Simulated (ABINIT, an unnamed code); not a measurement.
# A GW chain in ABINIT: Ca2Ge (Fm-3m), part 2 of 2

Aim: the G0W0 gap of Ca2Ge (Fm-3m) on LDA, step by step.

ABINIT 10.8.3.22 (patched build); LDA and many-body steps on it, plane waves. Known limits of the many-body steps: not at the basis limit; exchange with frozen shells missing; mesh may overstate the screening; no spin-orbit coupling; coarse k mesh.

So far. Step 2 (Ground state): The gap is direct, at (0.500, 0.500, 0.000). Step 3 (Empty states on the mesh, 2×2×2 mesh, 68 bands): On this mesh the gap is 0.548 eV.

**4. Screening, 2×2×2 mesh, 62 bands, screening to 98 eV**

The RPA dielectric matrix is built and inverted for each q.

This step: RPA screening on LDA, plane waves, norm-conserving pseudopotentials.

run.abi reads:

```
acell 3*1.0 Angstrom
rprim 
  -0.000000000000 3.593705330000 3.593705330000
  3.593705330000 -0.000000000000 3.593705330000
  3.593705330000 3.593705330000 -0.000000000000
ntypat 2
znucl 20 32
natom 3
typat 1 1 2
xred 
  0.750000000000 0.750000000000 0.750000000000
  0.250000000000 0.250000000000 0.250000000000
  0.000000000000 0.000000000000 0.000000000000
pp_dirpath "pseudos"
pseudos "Ca.upf, Ge.upf"
ecut 35
ngkpt 2 2 2
nshiftk 1
shiftk 0 0 0
kptopt 1
chksymbreak 0
istwfk *1
occopt 1
irdwfk 1
optdriver 3
nband 62
ecuteps 3.6
inclvkb 2
awtr 1
symchi 1
indata_prefix "in"
outdata_prefix "out"
tmpdata_prefix "tmp"
```

Launch:

```console
$ abinit run.abi > log
```

Numbers of over 12 decimals in the logs are rounded to 6 here.

Log:

```text
.Version 10.8.3.22 of ABINIT. v10.8.2 released Aug 2026.

 Symmetries : space group Fm -3 m (#225); Bravais cF (face-center cubic)
[... echo of the input left out ...]
== DATASET  1 ==================================================================
-   mpi_nproc: 1, omp_nthreads: -1 (-1 if OMP is not activated)

--- !DatasetInfo
iteration_state: {dtset: 1, }
dimensions: {natom: 3, nkpt: 3, mband: 62, nsppol: 1, nspinor: 1, nspden: 1, mpw: 6230, }
cutoff_energies: {ecut:  35.0, pawecutdg:  -1.0, }
electrons: {nelect:   3.40000000E+01, charge:   0.00000000E+00, occopt:   1.00000000E+00, tsmear:   1.00000000E-02, }

 SCREENING: Calculation of the susceptibility and dielectric matrices

 Based on a program developped by R.W. Godby, V. Olevano, G. Onida, and L. Reining.
 Incorporated in ABINIT by V. Olevano, G.-M. Rignanese, and M. Torrent.
.Using double precision arithmetic ; gwpc =  8

[... cell and pseudopotentials left out ...]
--------------------------------------------------------------------------------

 ==== K-mesh for the wavefunctions ====
 Number of points in the irreducible wedge :     3
[... list of points left out ...]
 Together with 48 symmetry operations and time-reversal symmetry
 yields     8 points in the full Brillouin Zone.

 ==== Q-mesh for the screening function ====
 Number of points in the irreducible wedge :     3
[... list of points left out ...]
 Together with 48 symmetry operations and time-reversal symmetry
 yields     8 points in the full Brillouin Zone.

 setmesh: FFT mesh size selected  =    36x   36x   36
          total number of points  =        46656

 vcoul_init : cutoff-mode = AUXILIARY_FUNCTION
 q-points for optical limit:   1
     1)      0.000010    0.000020    0.000030

- screening: taking advantage of time-reversal symmetry
- Maximum band index for partially occupied states nbvw = 17
- Remaining bands to be divided among processors   nbcw = 45
- Number of bands treated by each node ~45

 Number of electrons calculated from density =   34.0000; Expected =   34.0000
 average of density, n =  0.054278
 r_s =    1.6384
 omega_plasma =   22.4734 [eV]

 calculating chi0 at frequencies [eV] :
  1    0.000000E+00    0.000000E+00
  2    0.000000E+00    2.247336E+01

--------------------------------------------------------------------------------
  q-point number  1        q = ( 0.000000, 0.000000, 0.000000) [r.l.u.]
--------------------------------------------------------------------------------
[... chi0 elements left out ...]
 For q-point:  0.000010 0.000020 0.000030
  dielectric constant =  63.2421
  dielectric constant without local fields =  83.8069

  Average fulfillment of the sum rule on Im[epsilon] for q-point    1 :     41.48  [%]
[... wings left out ...]
  q-point number  2        q = ( 0.500000, 0.000000, 0.000000) [r.l.u.]
--------------------------------------------------------------------------------
[... chi0 elements left out ...]
  Average fulfillment of the sum rule on Im[epsilon] for q-point    2 :     47.63  [%]

 [... 1 further q-points ...]
```

This step gave:

```yaml
eps_infinity_with_local_fields_on_this_mesh_along_the_program_s_q_direction: 63.24
the_same_without_local_fields: 83.81
plasma_frequency: 22.47 eV
plane_waves_in_the_screening_matrix: 181
```

Local fields lower ε∞ by 25 %. On a Γ-centred mesh this coarse the value itself is usually too large, while a short band sum pulls it down.

**5. Self-energy, 2×2×2 mesh, 62 bands, screening to 98 eV**

The self-energy is evaluated for the states that the input lists, and the levels follow from it, in one-shot runs by the linearised quasiparticle equation.

This step: G0W0 on LDA, plane waves, norm-conserving pseudopotentials.

Edit run.abi of step 4 so:

```diff
@@ -24,8 +24,17 @@
 irdwfk 1
-optdriver 3
+optdriver 4
 nband 62
+gwcalctyp 0
+ecutsigx 35
+symsigma 1
+nkptgw 2
+kptgw 
+  0.5000000000 0.5000000000 0.0000000000
+  0.0000000000 0.0000000000 0.0000000000
+bdgw 
+  16 19
+  15 20
 ecuteps 3.6
-inclvkb 2
-awtr 1
-symchi 1
+irdscr 1
+ppmodel 1
 indata_prefix "in"
```

Launch:

```console
$ abinit run.abi > log
```

Log:

```text
.Version 10.8.3.22 of ABINIT. v10.8.2 released Aug 2026.

 Symmetries : space group Fm -3 m (#225); Bravais cF (face-center cubic)
[... echo of the input left out ...]
== DATASET  1 ==================================================================
-   mpi_nproc: 1, omp_nthreads: -1 (-1 if OMP is not activated)

--- !DatasetInfo
iteration_state: {dtset: 1, }
dimensions: {natom: 3, nkpt: 3, mband: 62, nsppol: 1, nspinor: 1, nspden: 1, mpw: 6230, }
cutoff_energies: {ecut:  35.0, pawecutdg:  -1.0, }
electrons: {nelect:   3.40000000E+01, charge:   0.00000000E+00, occopt:   1.00000000E+00, tsmear:   1.00000000E-02, }

 SIGMA: Calculation of the GW corrections

 Based on a program developped by R.W. Godby, V. Olevano, G. Onida, and L. Reining.
 Incorporated in ABINIT by V. Olevano, G.-M. Rignanese, and M. Torrent.
.Using double precision arithmetic ; gwpc =  8

[... cell and pseudopotentials left out ...]
--------------------------------------------------------------------------------

 ==== K-mesh for the wavefunctions ====
 Number of points in the irreducible wedge :     3
[... list of points left out ...]
 Together with 48 symmetry operations and time-reversal symmetry
 yields     8 points in the full Brillouin Zone.

 ==== Q-mesh for screening function ====
 Number of points in the irreducible wedge :     3
[... list of points left out ...]
 Together with 48 symmetry operations and time-reversal symmetry
 yields     8 points in the full Brillouin Zone.

 vcoul_init : cutoff-mode = AUXILIARY_FUNCTION
 q-points for optical limit:   1
     1)      0.000010    0.000020    0.000030
 setmesh: FFT mesh size selected  =    54x   54x   54
          total number of points  =       157464

 Number of electrons calculated from density =   34.0000; Expected =   34.0000
 average of density, n =  0.054278
 r_s =    1.6384
 omega_plasma =   22.4734 [eV]

 === KS Band Gaps ===
  >>>> For spin  1
   Minimum direct gap =   0.5482 [eV], located at k-point      :   0.5000  0.5000  0.0000
   Fundamental gap    =   0.5482 [eV], Top of valence bands at :   0.5000  0.5000  0.0000
                                       Bottom of conduction at :   0.5000  0.5000  0.0000
 SIGMA fundamental parameters:
 PLASMON POLE MODEL  1
 number of plane-waves for SigmaX                 6183
 number of plane-waves for SigmaC and W            181
 number of plane-waves for wavefunctions          6183
 number of bands                                    62
 number of independent spin polarizations            1
 number of spinorial components                      1
 number of k-points in IBZ                           3
 number of q-points in IBZ                           3
 number of symmetry operations                      48
 number of k-points in BZ                            8
 number of q-points in BZ                            8
 number of frequencies for dSigma/dE                 9
 frequency step for dSigma/dE [eV]                0.25
 number of omega for Sigma on real axis              0
 max omega for Sigma on real axis  [eV]           0.00
 zcut for avoiding poles [eV]                     0.10

 EPSILON^-1 parameters (SCR file):
 dimension of the eps^-1 matrix on file            181
 dimension of the eps^-1 matrix used               181
 number of plane-waves for wavefunctions          6183
 number of bands                                    62
 number of q-points in IBZ                           3
 number of frequencies                               2
 number of real frequencies                          1
 number of imag frequencies                          1

 matrix elements of self-energy operator (all in [eV])

 Perturbative Calculation

--- !SelfEnergy_ee
iteration_state: {dtset: 1, }
kpoint     : [   0.500,    0.500,    0.000, ]
spin       : 1
KS_gap     :    0.548
QP_gap     :    1.151
Delta_QP_KS:    0.603
data: !SigmaeeData |
     Band     E0 <VxcDFT>   SigX SigC(E0)      Z dSigC/dE  Sig(E)    E-E0       E
       16   3.440 -10.703 -12.366   1.687   0.772  -0.296 -10.685   0.019   3.458
       17   3.440 -10.703 -12.366   1.687   0.772  -0.296 -10.685   0.019   3.458
       18   3.988  -8.170  -3.892  -3.485   0.785  -0.275  -7.548   0.621   4.609
       19   5.084 -10.729  -5.225  -3.951   0.775  -0.291  -9.526   1.203   6.287

--- !SelfEnergy_ee
iteration_state: {dtset: 1, }
kpoint     : [   0.000,    0.000,    0.000, ]
spin       : 1
KS_gap     :    1.561
QP_gap     :    1.862
Delta_QP_KS:    0.301
data: !SigmaeeData |
     Band     E0 <VxcDFT>   SigX SigC(E0)      Z dSigC/dE  Sig(E)    E-E0       E
       15   3.044 -10.949 -11.991   1.441   0.769  -0.300 -10.642   0.307   3.351
       16   3.044 -10.949 -11.991   1.441   0.769  -0.300 -10.642   0.307   3.351
       17   3.044 -10.949 -11.991   1.441   0.769  -0.300 -10.642   0.307   3.351
       18   4.606  -9.138  -4.890  -3.474   0.784  -0.275  -8.530   0.607   5.213
       19   5.251 -11.827  -5.754  -4.130   0.770  -0.299 -10.332   1.495   6.746
       20   5.251 -11.827  -5.754  -4.130   0.770  -0.299 -10.332   1.495   6.746

== END DATASET(S) ==============================================================
================================================================================

 -outvars: echo values of variables after computation  --------
           etotal      0.0000000000E+00
            nband          62
             nkpt           3
          spgroup         225
 [... the other variables as echoed above ...]

 Calculation completed.
```

This step gave:

```
G0W0 gap on the points computed              : 1.151 eV
starting gap on the mesh                     : 0.5483 eV
k of the valence top                         : 0.5, 0.5, 0
k of the conduction bottom                   : 0.5, 0.5, 0
Z at the valence top                         : 0.772
Z at the conduction bottom                   : 0.785
least direct G0W0 gap on the computed points : 1.151 eV
```

The gap on the mesh goes from 0.55 eV to 1.15 eV, a correction of +0.60 eV.

Limits: finite bands, cutoff and mesh; exchange with frozen shells missing; no spin-orbit coupling; coarse k mesh. v1 is the top filled band, c1 the lowest empty one. The levels before and after the correction (eV, zero at the valence-band top of each column):

```tsv
	conduction bottom	valence top
Kohn-Sham	0.55	0.00
G0W0	1.15	0.00
```

```tsv
	level	energy (eV)
Kohn-Sham	(0.5 0.5 0) v2-v1	0.000
Kohn-Sham	(0.5 0.5 0) c1	0.548
Kohn-Sham	(0.5 0.5 0) c2	1.644
G0W0	(0.5 0.5 0) v2-v1	0.000
G0W0	(0.5 0.5 0) c1	1.151
G0W0	(0.5 0.5 0) c2	2.829
```

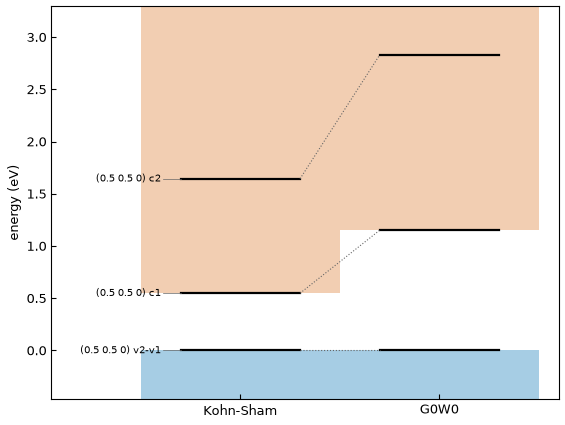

Levels before and after the correction. Shaded: valence and conduction bands.

**7. Outcome**

- LDA gap: 0.55 eV, direct
- G0W0 gap on the mesh: 1.15 eV
- GW settings: 2×2×2 mesh, 62 bands, screening to 98 eV, Godby-Needs plasmon pole
- known limits: not at the basis limit; exchange with frozen shells missing; mesh may overstate the screening; no spin-orbit coupling; coarse k mesh

In words: G0W0 moves the gap on the mesh from 0.55 eV to 1.15 eV (+0.60 eV), with Z of 0.77 and 0.79 at the edges. Local fields lower the RPA ε∞ on this mesh from 83.81 to 63.24; a Γ-centred mesh this coarse tends to raise both, most where the direct gap is narrow, while a short band sum lowers them. Only 2 of the mesh's irreducible points were corrected, so a valley elsewhere could overtake. The dearest step here is «ground state». Bands and cutoff are finite, so the gap is not at the basis limit. The miss can reach some tenths of an eV and take either sign; the mesh is an error of its own. In the G0W0 run levels were corrected at 2 k points alone, so a gap called «on the mesh» is the least over those, and an edge elsewhere would be missed. The 2×2×2 mesh is coarse for this cell, which bears on the long-range parts of exchange and screening. The norm-conserving file of at least one element keeps a d shell over frozen s and p shells of the same row. Exchange with those shells is missing from the self-energy, an error of 0.3 to 0.9 eV in cases checked, whose sign depends on which edge lies on those atoms. The RPA ε∞ on this mesh reaches over 25; with a narrow direct gap a coarse mesh can overstate it, and the correction is then too small. The many-body steps are scalar-relativistic: spin-orbit coupling is not in them.

[Paths, hosts, dates, memory and timing lines, banners, echoed tables and standing remarks are left out of the program output.]

[Logs are printed without paths, hosts, clocks, repeated set-up lines and the standing remarks that a program may print on its own settings, such as how far it seeks lower states.]

[Runs of the session that timed out or met a known fault of the program may be left out.]

[Hosts, paths, dates, database ids (printed as entryN), source tags and the programs' standing remarks are cut or masked in the printed files.]

[G0W0 gaps are taken among the corrected bands and points alone; a level outside them can change the order at an edge.]

[Where the unnamed code stands beside ABINIT at settings called matched, ABINIT's density can come from a denser mesh and the files from another edition; pairs whose starting gaps differed by over 0.03 eV were left out, so agreement reads better than it is.]
